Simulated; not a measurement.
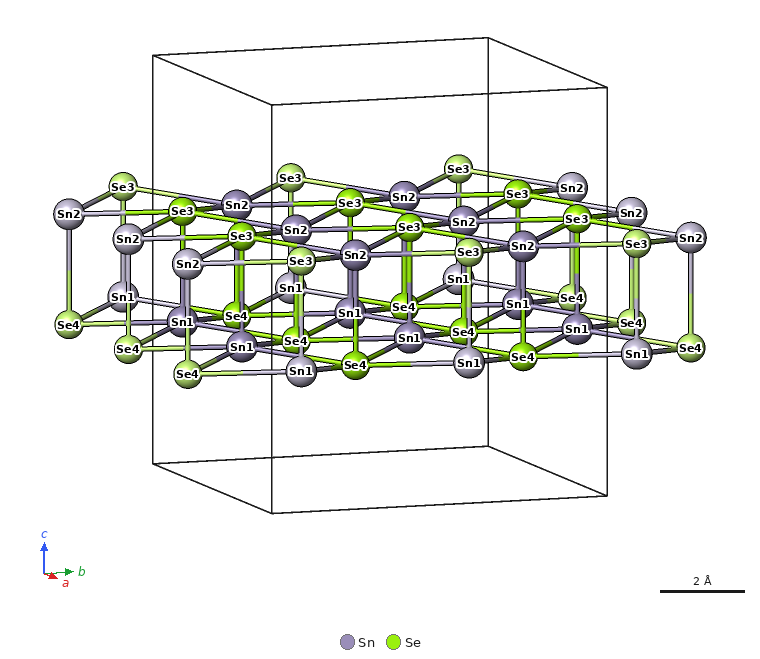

The structure (ball-and-stick view of the 2 × 2 repeat of the cell, with the vacuum cut short, seen slightly off an axis; neighbours outside the cell are drawn fainter; atoms are numbered from 1 in the order of the input). An atom can appear more than once, as a periodic image.

# Single-point calculation of SnSe

The run: single-point calculation of SnSe (P4/nmm, 4 atoms in the cell). Method and program: DFT r2SCAN, scalar-relativistic, plane waves, PAW, no spin polarisation.

The structure derives from a Materials Project entry. It belongs to a series of runs on one base structure; here: mode 8 (55.6 1/cm) frozen in, largest displacement -0.200 A. Figures and captions count atoms from 1; the log counts them from 0 in places.

**Input file**
```yaml
crystal:
  lattice:
    - [4.2853274191, 0.0, 0.0]
    - [0.0, 4.2853274191, 0.0]
    - [0.0, 0.0, 10.99069213]
  atoms:
    - { symbol: Sn, position: [0.5, 0.0, 0.389849234] }
    - { symbol: Sn, position: [0.0, 0.5, 0.610150766] }
    - { symbol: Se, position: [0.5, 0.0, 0.6342367061] }
    - { symbol: Se, position: [0.0, 0.5, 0.3657632939] }
basis:
  ecutwfc: 500
kpoints:
  mp_grid: { grid: [6, 6, 4] }
hamiltonian:
  xc: r2scan
scf:
  occupations: { method: gaussian, width: 0.05 }
output:
  forces: true
  stress: true
  eigenvalues: true
  write_density: true
  write_potential: true
  elf: true
  volumetric_format: npy
```

Run on 2 threads of Intel Xeon (Granite Rapids), 32 GiB of memory available, shared host.

Command:
```bash
dft run input.yaml --threads 2 --pin off --max-ram 5120MiB --backend cpu --events-out ev --progress --plain --runs-dir out
```

**The program's output**
```
Engine: dft, x86_64-unknown-linux-gnu
Pseudopotentials: kind: paw
Pseudopotential: Sn, paw, valence charge 14, recommended cutoff 500 eV (meta_gga), Sn.paw
Pseudopotential: Se, paw, valence charge 16, recommended cutoff 500 eV (meta_gga), Se.paw
Functional definition: r2SCAN
  parameter k0 = 0.174
  parameter k1 = 0.065
  parameter a1 = 4.9479
  exchange = r2scan_x(k0 = k0, k1 = k1, a1 = a1)
  correlation = r2scan_c
Crystal: 4 atoms, lattice volume = 201.833 Å³
Basis set: ecut = 500 eV, 5113 PW (Γ), exchange–correlation on 128×128×324 points (64 copies of the dense FFT grid, shifted against one another)
Bands: 36, of which v1, the nominal top of the filled ones, is band 30 counted from 1 (29 counted from 0)
Symmetry: 16 space group operations
Space group: P4/nmm (ITA 129), of the structure as read, at distance tolerance 5.9e-5 Å
k-points: 30 of 144
Non-local potential: Sn, projectors of the file, l = 0: 2, l = 1: 2, l = 2: 2, l = 3: 2
Non-local potential: Se, projectors of the file, l = 0: 2, l = 1: 2, l = 2: 3, l = 3: 1
PAW form: soft (Blöchl's): semilocal exchange-correlation on the pseudo side does not see the compensation charge
PAW frozen core: Sn, regenerated for the run's functional (the file was generated under x = pbe(κ = 0.804, μ = 0.2195149727645171), c = pbe(β = 0.06672455060314922))
PAW frozen core: Se, regenerated for the run's functional (the file was generated under x = pbe(κ = 0.804, μ = 0.2195149727645171), c = pbe(β = 0.06672455060314922))
PAW one-centre angular grid: Sn, 590 points (default); XC on 249 of its mesh's 2787 points in the sphere
PAW one-centre angular grid: Se, 590 points (default); XC on 160 Gauss nodes
Initial density: superposition of atomic densities (neutral atoms: chi_scale 0, normalization atom), corrected by the library's trained network
Initial wavefunctions: pseudopotential atomic-orbital guess
Functional: x = r2scan, c = r2scan; τ floored in thin density (d = 2e-4 eV/Å³)
SCF iter   1: F=—  HF=-23034.864031 eV  |F-HF|=—  |Δ(HF+E_count)|=         —  Δρ=3.35e-3  dr2=3.23e-2  dr2_τ=6.25e-3  ethr=1.77e-3  ⟨swp⟩=7.3  Hψ=4532  notcnv=0
preconditioner: auto → Resta (q_TF=auto, 2.229 Å⁻¹)  ε∞=2.7  [insulator: Δε(μ)=1.487 eV  Ē_g=8.918 eV  σ=0.050 eV  W_gap=1.00  n_scr=38 (ndim 8)  ℏωp=11.7 eV  f_vac=0.436  D(μ)=0.00/eV (n_scr^D=0)  ε∞_Penn≈2.7  vacuum switching on, ρ_ref=5.8e-3 e/Å³]
SCF iter   2: F=—  HF=-23034.877434 eV  |F-HF|=—  |Δ(HF+E_count)|=   1.34e-2  Δρ=1.51e-3  dr2=6.57e-3  dr2_τ=1.95e-4  ethr=5.38e-5  ⟨swp⟩=3.0  Hψ=2351  notcnv=0  defer=50
SCF iter   3: F=—  HF=-23034.878988 eV  |F-HF|=—  |Δ(HF+E_count)|=   1.55e-3  Δρ=6.09e-4  dr2=1.18e-3  dr2_τ=1.58e-5  ethr=1.09e-5  ⟨swp⟩=2.0  Hψ=1249  notcnv=0  defer=50
SCF iter   4: F=—  HF=-23034.879898 eV  |F-HF|=—  |Δ(HF+E_count)|=   9.10e-4  Δρ=1.52e-4  dr2=9.35e-5  dr2_τ=1.02e-6  ethr=1.96e-6  ⟨swp⟩=2.0  Hψ=1348  notcnv=0  defer=50
SCF iter   5: F=—  HF=-23034.880203 eV  |F-HF|=—  |Δ(HF+E_count)|=   3.05e-4  Δρ=4.77e-5  dr2=6.25e-6  dr2_τ=1.20e-7  ethr=1.56e-7  ⟨swp⟩=2.0  Hψ=1344  notcnv=0  defer=50
SCF iter   6: F=—  HF=-23034.880219 eV  |F-HF|=—  |Δ(HF+E_count)|=   1.58e-5  Δρ=1.91e-5  dr2=1.12e-6  dr2_τ=3.81e-8  ethr=1.04e-8  ⟨swp⟩=2.1  Hψ=1641  notcnv=0  defer=50
SCF iter   7: F=-23034.880219 eV  HF=-23034.880219 eV  |F-HF|=5.12e-8  |Δ(HF+E_count)|=   6.46e-7  Δρ=3.60e-6  dr2=2.82e-8  dr2_τ=6.50e-10  ethr=1.67e-10  ⟨swp⟩=12.4  Hψ=8576  notcnv=0
SCF 1 converged in 7 iterations: F = -23034.880219 eV  dr2 = 2.82e-8
  greatest PAW one-centre occupation: 1.000 electrons in one spin orbital (limit 2), on the Se atom at site 3 (counted from 0), in its partial waves of l = 2
WARN: The output density's exchange-correlation potential varies sharply where the density is thin. Do not read a vacuum level from v_tot or v_xc, or from such a field of the output density. On a cell that repeats whose density bears no net charge and no dipole along the vacuum's axis use v_es (v_loc + v_h of the components); under efield.dipole_correction with no amplitude use v_es + v_field, which holds any external_charges[].barrier, or the levels of the report's work_function block, which leave it out; under a non-zero efield.amplitude the vacuum is tilted and has no level; on a cell that repeats and bears such a dipole with no correction it is tilted too, and efield.dipole_correction with no amplitude gives each side of its ramp a level where efield: is served; in a cell that repeats whose density bears a net charge (total_charge, or a fill off its count) it is curved and has none; of a slab under crystal.periodic whose density bears no net charge use v_es, which has a level on each side, short of where the two are joined; of another it falls or rises all the way out and has none; of a slab beside external_charges read slab_vacuum_level instead, which it has where they leave it neutral. The grid or the basis barely resolves most such structure, and the values can differ between equally converged runs; as a rule a tighter scf.convergence.dr2_threshold does not remove it. Where the density itself ripples (under the LDA too) a higher basis.ecutwfc lessens it. The files hold the spikes' plane waves up to the density's cutoff. Files: v_tot_of_output_density and the like, and their columns of v_z.tsv (output.write_potential); v_xc_of_output_density and the like, and their columns of v_comp_z.tsv (output.write_potential_components). Measured: with its Gaussian average of σ = 0.25 Å subtracted twice, the exchange-correlation potential is over 0.1 eV at 10032 of the grid points where the equally averaged density (valence and model cores) is under 1e-3 e/Å³, and 2.53 eV at the most among them, at an averaged density of 2.8e-5 e/Å³. The input density's (outcome.potential() and, of a run that writes arrays, v_tot and v_xc) is over 0.1 eV, so measured, at 9928 points of its own thin density, 2.57 eV at the most. See output.write_potential in the manual, Limitations
SCF converged after 7 iterations
Free energy (F): -23034.880219 eV
Harris-Foulkes:  -23034.880219 eV  (|F-HF|=5.12e-8)
Internal energy: -23034.880219 eV  (E = F + TS)
E sigma→0 (E₀):  -23034.880219 eV
Fermi energy:    3.270548 eV
--- Per-component energies (eV) ---
  E_band       = -1362.667199
  E_kinetic    = 606.492510
  E_local      = -16261.292040  (includes V_loc(G=0)·N_el)
  E_nonlocal   = -1257.180537
  E_hartree    = 8124.577417
  E_xc         = -947.383241
  E_vxc        = -421.885743  (∫ρ·V_xc dr)
  E_paw        = -12161.042377  (= ΣΔE_a)
  E_vpaw       = -302.017362  (= ΣTr[D̂ρ^β])
  E_aug_tail   = -0.000419  (compensation charges beyond the density's cutoff)
  E_vtau       = 24.074455  (kinetic-family band-sum trace: ∫τ·v_τ [+ j·A + Jᵃ·Aᵃ] dr)
  E_ewald      = -1136.992632
  E_core_change = -2.058901  (= ΣΔE_core)
  E_smearing   = -0.000000  (= −TS)
  E_closure    = -0.000000  (closes the sum)
  Σ components = -23034.880219   (vs F -23034.880219, Δ=0.00e0)
--- Forces (eV/Å), atoms counted from 1 ---
  atom   1  Sn     0.00000000     0.00000000    -0.37475370
  atom   2  Sn     0.00000000     0.00000000     0.37475370
  atom   3  Se    -0.00000000     0.00000000    -0.29962708
  atom   4  Se     0.00000000     0.00000000     0.29962708
  max |Σ_I F_I| component: 5.55e-17 eV/Å
--- Stress (GPa, compression-positive) ---
        0.287080       0.000000       0.000000
        0.000000       0.287080       0.000000
        0.000000       0.000000       0.016468
  P = ⅓ Tr σ = 0.1969 GPa (1.969 kbar)
--- Band table (eV; the first three rows and the last of 30) ---
  k-point 0: bands = ["-45.6887", "-45.6886", "-45.6821", "-45.6821", "-45.6820", "-45.6820", "-45.6792", "-45.6792", "-45.6765", "-45.6765", "-19.5308", "-19.5283", "-19.5227", "-19.5182", "-19.5047", "-19.4888", "-19.4888", "-19.4823", "-19.4650", "-19.4650", "-11.5459", "-10.5034", "-3.5800", "-3.4259", "-0.8627", "-0.8627", "-0.6353", "0.3630", "0.3630", "1.2535", "4.9070", "6.4502", "6.7938", "7.3297", "7.3902", "7.3902"]
  k-point 1: bands = ["-45.6887", "-45.6886", "-45.6821", "-45.6821", "-45.6820", "-45.6820", "-45.6792", "-45.6792", "-45.6765", "-45.6765", "-19.5308", "-19.5283", "-19.5227", "-19.5182", "-19.5047", "-19.4888", "-19.4888", "-19.4823", "-19.4650", "-19.4650", "-11.5459", "-10.5034", "-3.5802", "-3.4259", "-0.8627", "-0.8627", "-0.6331", "0.3630", "0.3630", "1.2519", "4.8170", "6.4505", "7.1627", "7.3271", "7.3900", "7.3900"]
  k-point 2: bands = ["-45.6887", "-45.6886", "-45.6821", "-45.6821", "-45.6820", "-45.6820", "-45.6792", "-45.6792", "-45.6765", "-45.6765", "-19.5308", "-19.5283", "-19.5227", "-19.5182", "-19.5047", "-19.4888", "-19.4888", "-19.4823", "-19.4650", "-19.4650", "-11.5459", "-10.5034", "-3.5803", "-3.4258", "-0.8627", "-0.8627", "-0.6309", "0.3630", "0.3630", "1.2503", "4.7405", "6.4507", "7.3244", "7.3899", "7.3899", "7.7004"]
  k-point 29: bands = ["-45.6886", "-45.6886", "-45.6821", "-45.6821", "-45.6820", "-45.6820", "-45.6793", "-45.6793", "-45.6763", "-45.6763", "-19.5453", "-19.5453", "-19.5052", "-19.5052", "-19.4956", "-19.4956", "-19.4851", "-19.4851", "-19.4645", "-19.4645", "-10.4085", "-10.4085", "-3.8032", "-3.8032", "-2.6359", "-2.6359", "-1.1180", "-1.1180", "0.4502", "0.4502", "6.2791", "6.2791", "6.7810", "6.7810", "8.3525", "8.3525"]
```

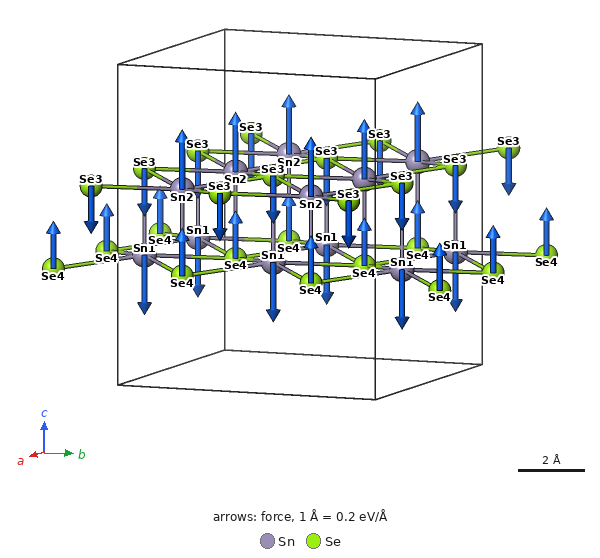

Forces on the atoms as blue arrows (ball-and-stick view of the 2 × 2 repeat of the cell, with the vacuum cut short, seen slightly off an axis; bonded neighbours outside the cell are drawn too; atoms are numbered from 1 in the order of the input). The largest act on Sn1, Sn2 (0.37 eV/Å); Se3, Se4 (0.30 eV/Å). The geometry is not a stationary point of this energy.

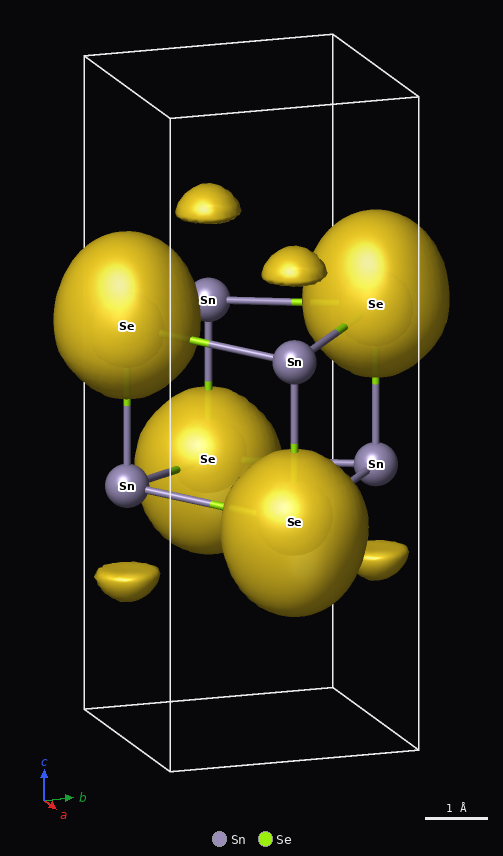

Isosurface of the electron localisation function at 0.7 (yellow), seen slightly off an axis. Core shells and regions of very low density are left out. Sticks mark near contacts. The outline is the cell set on symmetry axes. Profiles from the grid: Sn–Se (2.69 Å): the ELF is about 0.55 at the midpoint. Sn–Se (3.04 Å): the ELF peaks at about 0.80 in the valence shell of Se, 0.8 Å from its nucleus, and drops to about 0.30 between the two atoms. In a PAW calculation such maps are meaningful between the atoms, not at the nuclei.

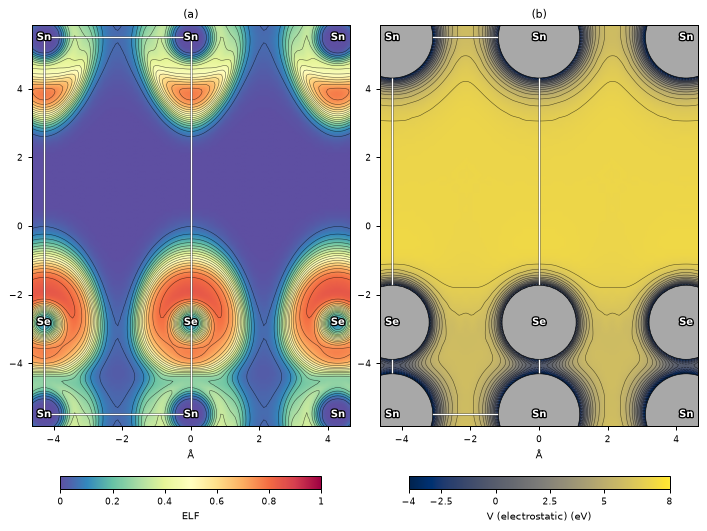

(a) electron localisation function; (b) electrostatic potential energy of an electron on the (100) plane of the conventional cell. Grey discs, where drawn, cover atomic cores. Sn–Se (2.69 Å): the ELF is about 0.55 at the midpoint. Outside the cores the potential energy rises away from the atoms and is highest about 2.2 Å from the nearest atoms; outside the discs it spans about 11 eV, and its zero is arbitrary.

**Key numbers**

| quantity | value |
| --- | --- |
| outcome | converged |
| space group (tolerance 0.01 Å) | P4/nmm (129) |
| electrons treated | 60 |
| free energy | −23034.8802 eV |
| Fermi energy | 3.271 eV |
| gap on the k-point mesh | 1.51 eV |
| pressure | 0.20 GPa |
| largest force (length of the vector) | 0.375 eV/Å |
| wall time | 11 s (CPU time 20 s) |
| peak memory | 0.92 GiB |

Warnings of the run: the exchange-correlation potential is rough where the density is thin.
